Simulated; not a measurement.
# Electron bands of Cs₃Pb₂Cl₇, by element

A slab with the composition Cs₃Pb₂Cl₇, 11.4 Å thick, a = 5.672 Å in the plane. Computed with r²SCAN and spin–orbit coupling (a plane-wave cutoff of 500 eV and 6 × 6 × 1 k-points). The size of the dots shows how much of each state lies on each element, as shares of the weight projected on atoms.

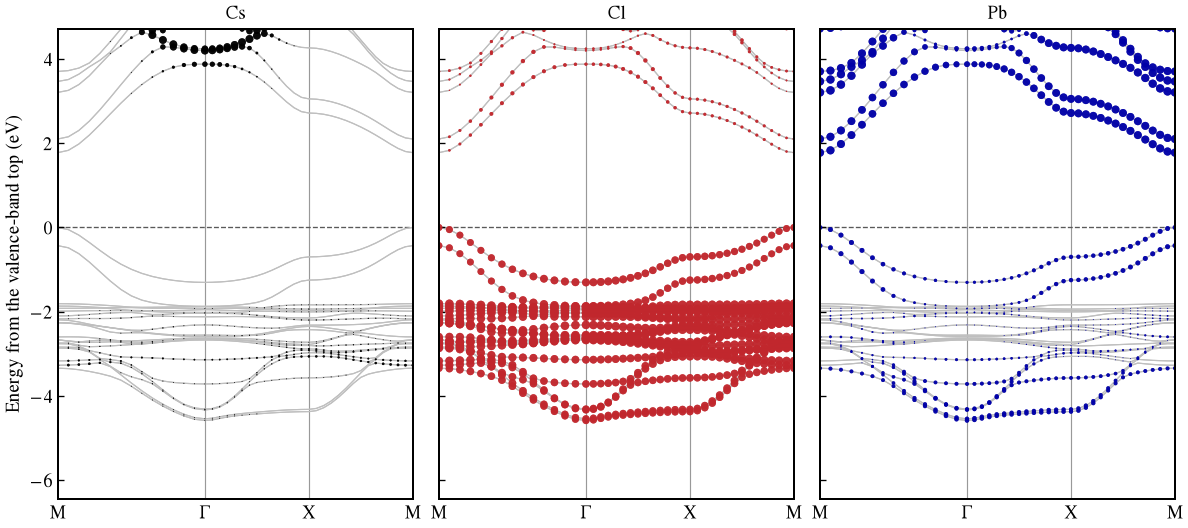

At the valence-band top, at M, 69 % of the weight lies on Cl and 31 % on Pb. At the conduction-band bottom, at M, 93 % of the weight lies on Pb and 7 % on Cl. Both band edges lie at M on this path. The smallest gap on the path, 1.78 eV, is a vertical one to within 0.01 eV.

Cost of the run (SCF, fields at the nuclei and bands, r2SCAN, spin-orbit, Cs3Pb2Cl7, 12 atoms, k-mesh 6×6×1, cutoff 500 eV): 24 min of wall time on 4 threads of Arm Neoverse V2, shared host.
